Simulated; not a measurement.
## Bi (R-3m, 2 atoms in the cell): in-plane stress against strain, fitted and tested on a withheld row

The database entry behind the starting cell lists a temperature near 78 K, so it need not match the best structure at ambient conditions.

System: Bi (R-3m, 2 atoms in the cell), 2 Bi in the cell. From the study “Bi (R-3m, 2 atoms in the cell) under biaxial strain in the (0001) plane, that of a and b”.

Method: DFT LDA, scalar-relativistic, plane waves, PAW; PAW set soft_1. Settings shared by all rows: cutoff 420 eV, 12×12×12 k-mesh. Spin-orbit coupling is left out, which can matter for the heavy elements here. The PAW files were made for PBE; the program adapts parts of them to the functional of the run, but their partial waves stay those of PBE, an approximation that was not tested in this session. Only the zone centre was solved, so an instability at another wavevector cannot show here.

Stress is positive in compression; energies are extrapolated to zero smearing, and E0 is that at rest; the edges not held and the atoms are relaxed in each cell; all runs use 12×12×12 k points and Methfessel-Paxton smearing of 0.2 eV.

The table, with one value held back:

```tsv
strain (%)	in-plane stress (GPa)
-4	2.639
-3	2.203
-2	1.595
-1	?
0	0.001
1	-0.785
2	-1.527
3	-2.217
4	-2.837
```

Fit the rows given and predict the in-plane stress at strain = -1 %.

**Law.** Hooke's law makes the stress proportional to the strain at first, and higher-order elasticity bends the line, so a cubic is fitted; stress is positive in compression. In symbols, σ = c0 + c1 x + c2 x² + c3 x³, x in %, with in-plane stress in GPa.

**Fit.** Least squares on 8 rows gives c0 = 0.040885, c1 = -0.81106, c2 = -0.0076607 and c3 = 0.0079578.

```tsv
strain (%)	computed	fit	computed − fit
-4	2.639	2.6533	-0.0143
-3	2.203	2.1903	0.0127
-2	1.595	1.5687	0.0263
0	0.001	0.0409	-0.0399
1	-0.785	-0.7699	-0.0151
2	-1.527	-1.5482	0.0212
3	-2.217	-2.2464	0.0294
4	-2.837	-2.8166	-0.0204
```

The slope at zero strain gives a biaxial modulus of −100 c1 = 81.1 GPa in the (0001) plane, that of a and b.

**Prediction.** At strain = -1 % the law predicts 0.8363 GPa. The computed value is 0.813 GPa, 0.0233 below the prediction (2.8 % of it). The row lies between fitted rows, so this is an interpolation. The miss is about equal to the rms residual of the fit, 0.0240.

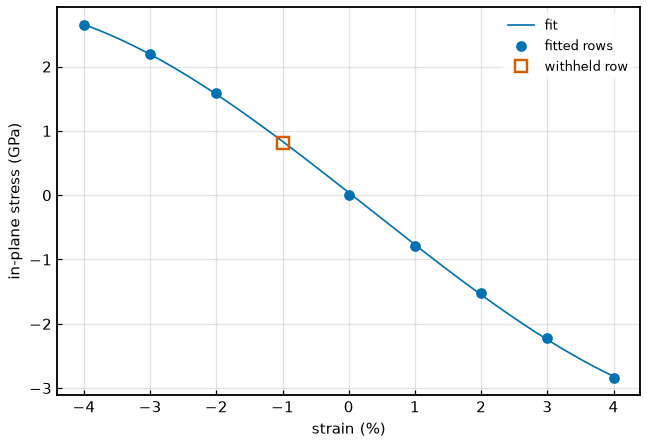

The rows, the fitted law and the withheld row.

Measured cost of this study's runs, whether or not they are used above (LDA, Bi, 2 atoms, k-mesh 12×12×12, cutoff 420 eV), all on 4 threads of Arm Neoverse V1, shared host:

| run | runs | wall time |
| --- | --- | --- |
| cell relaxation | 10 | 15 to 20 s each |
| DFPT phonons | 9 | 35 to 41 s each |

[Logs are printed without paths, hosts, clocks, repeated set-up lines and the standing remarks that a program may print on its own settings, such as how far it seeks lower states.]

[Hosts, paths, dates, database ids (printed as entryN), source tags and the programs' standing remarks are cut or masked in the printed files.]
